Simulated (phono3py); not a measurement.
# Thermal conductivity of CaF₂

Fluorite (CaF₂), cubic, space group Fm3̄m (No. 225); a = 5.439 Å. r²SCAN force constants from the unnamed code, conductivity by phono3py; third-order terms from a 3 × 3 × 3 supercell, between atoms up to 4.6 Å apart, 19 × 19 × 19 phonon wavevectors.

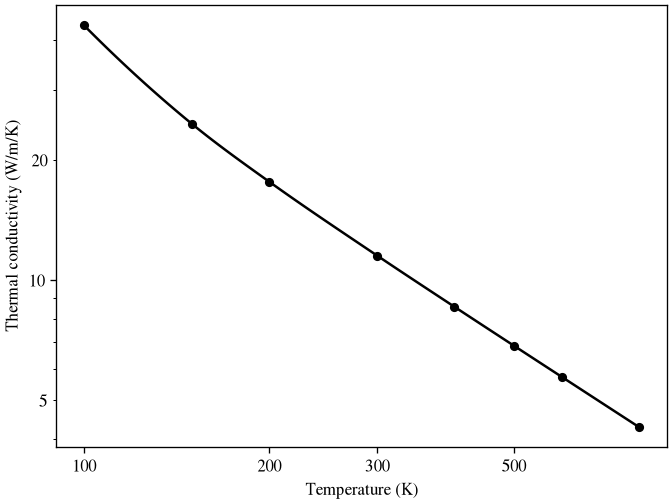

At 300 K the lattice conducts 12 W/m/K. From 300 K up the conductivity falls as T to the power −1.01, close to the 1/T that scattering between three phonons gives. Three-phonon scattering and scattering by natural isotopes are included in the relaxation-time approximation, which counts normal processes as resistive and so tends to lie low. Four-phonon processes, which would lower the values, aren't included, nor are surfaces and defects, which limit real samples at low temperature.

Values given without a source come from calculations.

Cost of the run (phono3py, three-phonon scattering from given force constants, r2SCAN, CaF2, 3 atoms in the unit cell, supercell 6×6×6, third-order supercell 3×3×3, dense mesh 19×19×19): 84 s of wall time on 8 threads of Arm Neoverse V1, shared host. The earlier runs whose files it reads are not counted.
